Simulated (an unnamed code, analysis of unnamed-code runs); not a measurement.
# A hop of Na in NaS (P6_3/mmc), charge +1, part 4 of 4

Wanted: path and barrier of a jump of Na in NaS (P6_3/mmc) at charge +1. The case: Na_i by the interstitialcy path, in a cell of 32 host atoms with 1 Na put in.

unnamed code; plane-wave PAW DFT, PBEsol; nudged elastic band between two relaxed defect structures at fixed charge in a uniform background.

So far, barrier forward (eV): step 4 (nudged elastic band, charge +1, PBEsol) 0.344; step 6 (barrier from single points, PBEsol, denser k-mesh) 0.346; step 8 (barrier from single points, r2SCAN) 0.402; step 10 (barrier from single points, HSE06) 0.359.

In doubt: a hybrid run on one k-point (in some of the runs), which bears on gaps, levels and energies.

### 11. Single point at the top of the path, PBEsol

A single point at the top of the band gives the levels near the gap and the populations there.

This step: plane-wave PAW DFT, PBEsol; single point of a defect supercell on a structure of the PBEsol path.

Input file qp1.top.probe/input.yaml:

```yaml
crystal:
  lattice:
    - [8.91764407, 0.0, 0.0]
    - [-4.45882204, 7.72290631, 0.0]
    - [0.0, 0.0, 10.06536408]
  atoms:
    - { symbol: Na, position: [0.00034122, 0.00080972, 6.942e-05] }
    - { symbol: Na, position: [0.00075327, -0.00067814, 0.50001462] }
[... 2 atom lines left out ...]
    - { symbol: S, position: [0.16402222, 0.3343358, 0.64198205] }
[... 2 atom lines left out ...]
    - { symbol: S, position: [0.17097446, 0.3292235, 0.85667193] }
    - { symbol: Na, position: [0.00169058, 0.50512943, 0.14109793] }
[... 2 atom lines left out ...]
    - { symbol: Na, position: [0.34800041, 0.67250317, 0.7413039] }
    - { symbol: S, position: [0.16435545, 0.82607728, 0.64250988] }
[... 2 atom lines left out ...]
    - { symbol: S, position: [0.16892649, 0.83769344, 0.85734987] }
[... 3 atom lines left out ...]
    - { symbol: Na, position: [0.82651756, 0.15137447, 0.74080223] }
    - { symbol: S, position: [0.67292831, 0.33586467, 0.64226031] }
    - { symbol: S, position: [0.83208776, 0.16506494, 0.14339797] }
[... 1 atom line left out ...]
    - { symbol: S, position: [0.6600763, 0.32787631, 0.85695674] }
[... 3 atom lines left out ...]
    - { symbol: Na, position: [0.8264387, 0.67295079, 0.74136006] }
[... 4 atom lines left out ...]
    - { symbol: Na, position: [-0.00025073, 0.49754536, 0.85957714] }
total_charge: 1
basis:
  ecutwfc: 420
  xc_grid: 2
hamiltonian:
  xc: pbesol
kpoints:
  mp_grid: { grid: [1, 1, 1] }
scf:
  occupations: { method: fixed }
  max_iter: 60
output:
  forces: true
  eigenvalues: true
  eigenstates: { localisation: true }
  populations: true
  write_density: true
  write_potential: true
  volumetric_format: npy
  elf: true
checkpoint:
  write: "../qp1.top.probe.run"
  compress: false
  write_wavefunctions: false
  write_every: 100000
```

Run with:

```sh
$ dft run input.yaml --threads 4 --pin off --max-ram 7536MiB --backend cpu --events-out ev --progress --plain --runs-dir out
```

Numbers of over 12 decimals in the logs are rounded to 6 here.

Output:

```text
[...]
Crystal: 33 atoms, lattice volume = 693.203 Å³
Basis set: ecut = 420 eV, 13539 PW (Γ), exchange–correlation on 120×120×144 points (8 copies of the dense FFT grid, shifted against one another)
Bands: 157, of which v1, the nominal top of the filled ones, is band 124 counted from 1 (123 counted from 0)
Symmetry: 1 space group operations
[...]
k-points: 1
[...]
SCF iter   1: F=—  HF=-39277.905734 eV  |F-HF|=—  |Δ(HF+E_count)|=         —  Δρ=6.46e-3  dr2=2.72e-1  ethr=1.77e-3  ⟨swp⟩=5.0  Hψ=495  notcnv=0  defer=29
[...]
SCF iter   8: F=-39277.814918 eV  HF=-39277.814918 eV  |F-HF|=3.98e-8  |Δ(HF+E_count)|=   2.39e-6  Δρ=2.73e-6  dr2=8.00e-8  ethr=4.03e-11  ⟨swp⟩=20.0  Hψ=1463  notcnv=0
SCF 1 converged in 8 iterations: F = -39277.814918 eV  dr2 = 8.00e-8
[...]
SCF converged after 8 iterations
Free energy (F): -39277.814918 eV
[...]
[... 2 atoms left out ...]
  atom  16  S     -0.00019883    -0.00344114    -0.00358201
  [... 3 atoms left out ...]
  atom  20  Na    -0.00036311    -0.00076323     0.00188354
  [... 3 atoms left out ...]
  atom  24  S      0.00298004     0.00364391     0.00163155
  [... 3 atoms left out ...]
  atom  28  Na     0.00153362     0.00054888    -0.00009427
  [... 4 atoms left out ...]
  atom  33  Na    -0.00234252     0.00501877     0.00583863
  max |Σ_I F_I| component: 3.33e-6 eV/Å
--- Band table (eV) ---
[...]
--- Löwdin populations: 33 sites ---
  site symbol       q [e]
     0     Na      8.3246
     1     Na      8.3228
[...]
4      S      6.6011
[...]
7      S      6.6012
     8     Na      8.3105
[...]
11     Na      8.2793
    12      S      6.6018
[...]
15      S      6.6008
  [... 3 atoms left out ...]
    19     Na      8.2792
  [... 3 atoms left out ...]
    23      S      6.6010
  [... 3 atoms left out ...]
    27     Na      8.2795
  [... 4 atoms left out ...]
    32     Na      8.3103
  spilling = 0.004963 (of n_electrons = 248.000000)
[key lines of the parts left out:]
Fermi energy:    4.145280 eV
```

Elapsed: 4.4 s, on 4 threads of Intel Xeon Platinum 8259CL at 2.50GHz (Skylake/Cascade Lake), shared host; peak memory 0.74 GiB; 15 s of CPU time.

Read from the output:

| Property | Result |
| --- | --- |
| free energy | -39277.8149 eV |

States next to the filling edge at the first k-point, on the run's own zero (eigenstates.tsv). The participation number counts the atoms that a state is spread over, of 33; bands count from 0.

| spin | band | energy (eV) | occupation | participation | largest share on | share |
| --- | --- | --- | --- | --- | --- | --- |
| both | 118 | 3.668 | 2.00 | 19.3 | S13 | 0.07 |
| both | 119 | 4.003 | 2.00 | 15.5 | S6 | 0.10 |
| both | 120 | 4.008 | 2.00 | 15.3 | S32 | 0.10 |
| both | 121 | 4.072 | 2.00 | 14.6 | S22 | 0.08 |
| both | 122 | 4.130 | 2.00 | 19.2 | S32 | 0.06 |
| both | 123 | 4.145 | 2.00 | 19.1 | S6 | 0.06 |
| both | 124 | 5.336 | 0.00 | 24.2 | S16 | 0.05 |
| both | 125 | 6.356 | 0.00 | 17.1 | S29 | 0.11 |
| both | 126 | 6.450 | 0.00 | 12.2 | S16 | 0.13 |
| both | 127 | 6.470 | 0.00 | 12.1 | S30 | 0.12 |
| both | 128 | 6.513 | 0.00 | 28.4 | Na4 | 0.06 |

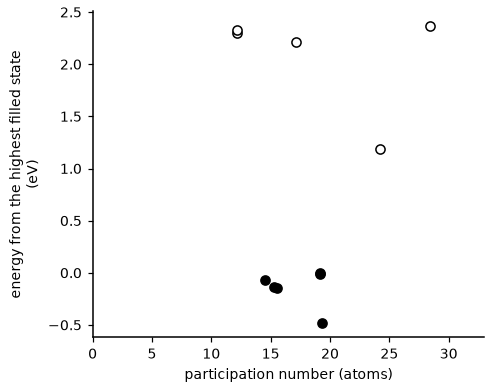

States next to the filling edge at the first k-point: energy against spread. Filled marks are occupied, open marks empty.

Under PBEsol at the zone centre alone, the highest filled state is spread over 19 of 33 atoms, and the lowest empty one, 1.19 eV above it, is spread over 24 of 33 atoms.

Valence electrons by atom (Löwdin), nearest atoms first, with the excess over far atoms of the same element, which can also hold differences between inequivalent host sites (the log counts sites from 0):

```csv
atom,distance from the centre (Å),electrons,excess
Na33,0.16,8.310,0.014
S8,2.62,6.601,-0.002
S16,2.63,6.601,-0.002
S24,2.64,6.601,-0.002
Na9,2.68,8.310,0.014
Na12,2.99,8.279,-0.017
Na20,3.00,8.279,-0.017
Na28,3.02,8.279,-0.017
```

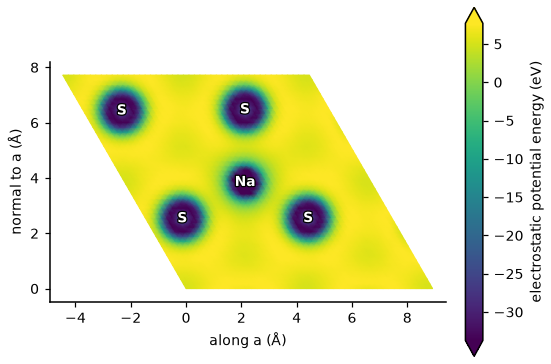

Electrostatic potential energy in the ab plane at fractional z = 0.875, through the centre, with atoms of S and Na within 0.45 Å of it. With pseudopotentials it is smooth inside the atoms' cores, unlike the true potential.

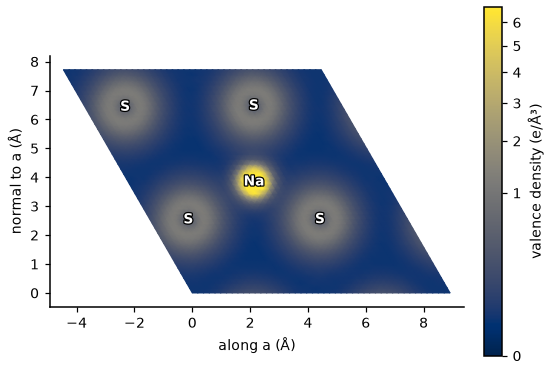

Valence density in the ab plane at fractional z = 0.875, through the centre, with atoms of S and Na within 0.45 Å of it. It is the smooth field of the valence electrons, not physical close to the nuclei. The colour scale is stretched toward low values.

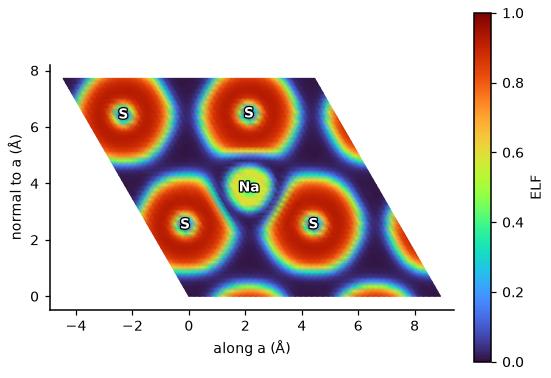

ELF in the ab plane at fractional z = 0.875, through the centre, with atoms of S and Na within 0.45 Å of it. It is the smooth field of the valence electrons, not physical close to the nuclei.

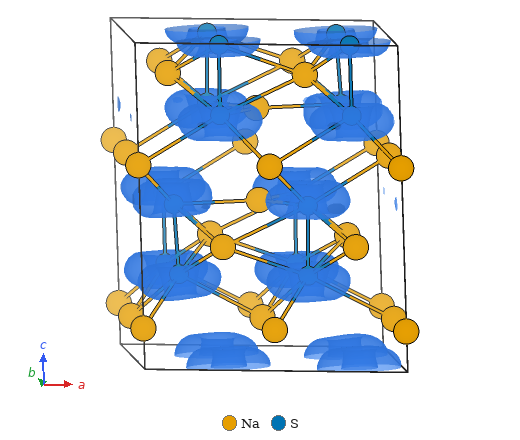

Surface of ELF = 0.85. Bonds to atoms that aren't drawn are left out.

The distance between the highest filled and the lowest empty level goes from 1.18 eV at the start to 1.19 eV at the top.

### 12. Results

```json
{
  "barrier forward": "0.34 eV",
  "barrier backward": "0.34 eV",
  "end less start": "0.00 eV",
  "hop length": "2.15 Å",
  "band iterations, as the log counts them": "4",
  "barrier from single points, PBEsol, denser k-mesh": "0.35 eV",
  "barrier from single points, r2SCAN": "0.40 eV",
  "barrier from single points, HSE06": "0.36 eV"
}
```

The top of the band lies 0.34 eV above the start and 0.34 eV above the end. With an assumed prefactor of 1e13 per second it gives one hop a second along this one path at about 130 K; whether such hops link up through the crystal wasn't checked. At the top Na9 stands 2.62 Å from its nearest S, 0.17 Å closer than at the start. The move is shared: Na9 goes 2.15 Å and Na33, whose hop length is listed, 2.15 Å. Across functionals on this path (PBEsol 0.344, r2SCAN 0.402 and HSE06 0.359 eV) the forward values spread by 0.057 eV. The order of the top as a saddle was not checked for all atoms, so a bent path could be lower. No image-charge correction is applied; it largely cancels along a path if the charge stays localised alike. What this leaves open: periodic copies of the defect are only 8.9 Å apart.

[Logs are printed without paths, hosts, clocks, repeated set-up lines and the standing remarks that a program may print on its own settings, such as how far it seeks lower states.]

[Hosts, paths, dates, database ids (printed as entryN), source tags and the programs' standing remarks are cut or masked in the printed files.]
